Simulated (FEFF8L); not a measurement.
# EXAFS of ZnCr₂S₄ at the S K edge at several temperatures

Kalininite (ZnCr₂S₄) (space group Fd3̄m, No. 227); a = 9.986 Å. The EXAFS of the S atoms was computed with FEFF from the structure: scattering paths within 4.8 Å, amplitude factor 0.9. Left: the oscillations, weighted by k². Right: the size of their Fourier transform over k from 3 to 11.5 1/Å. The nearest neighbours are one Zn at 2.32 Å, three Cr at 2.41 Å, three S at 3.27 Å and six S at 3.54 Å.

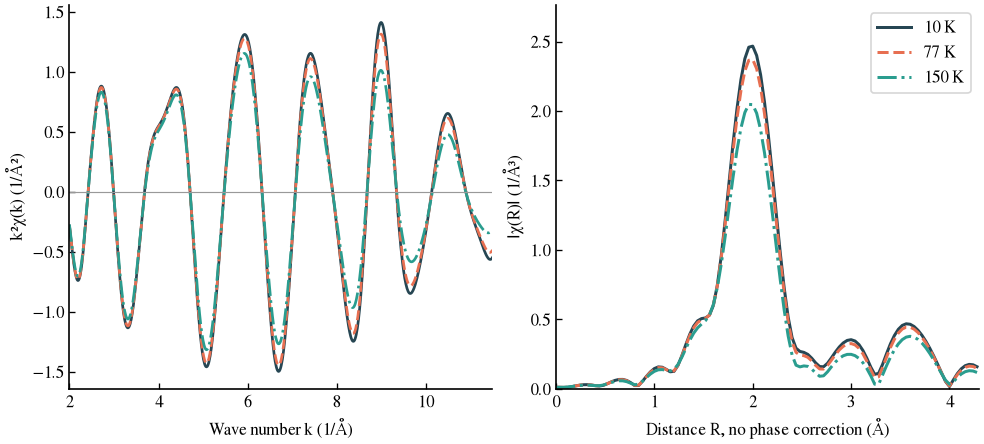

From 10 to 150 K the oscillations between 8 and 12 1/Å shrink to 72 % of their size, and the transform's peak at 1.98 Å, the highest at 10 K, to 83 %. The thermal motion of the atoms smears the distances, which damps the signal more the larger k is. Its size comes from a correlated Debye model with an assumed Debye temperature of 370 K, not from measured or computed vibrations. As all pairs share one Debye temperature, stiff bonds come out too soft and soft ones too stiff. One structure serves for all temperatures, so expansion and phase changes aren't included.

Measured cost of the runs behind these results (FEFF8L, ZnCr2S4, core hole full), all on 1 thread of Arm Neoverse N1, shared host:

| run | runs | wall time |
| --- | --- | --- |
| EXAFS paths | 1 | 1.4 s |
| EXAFS from stored paths | 2 | 0.15 s each |

Each time is that of one step. Some steps read the files of earlier runs, which need not all be listed here.
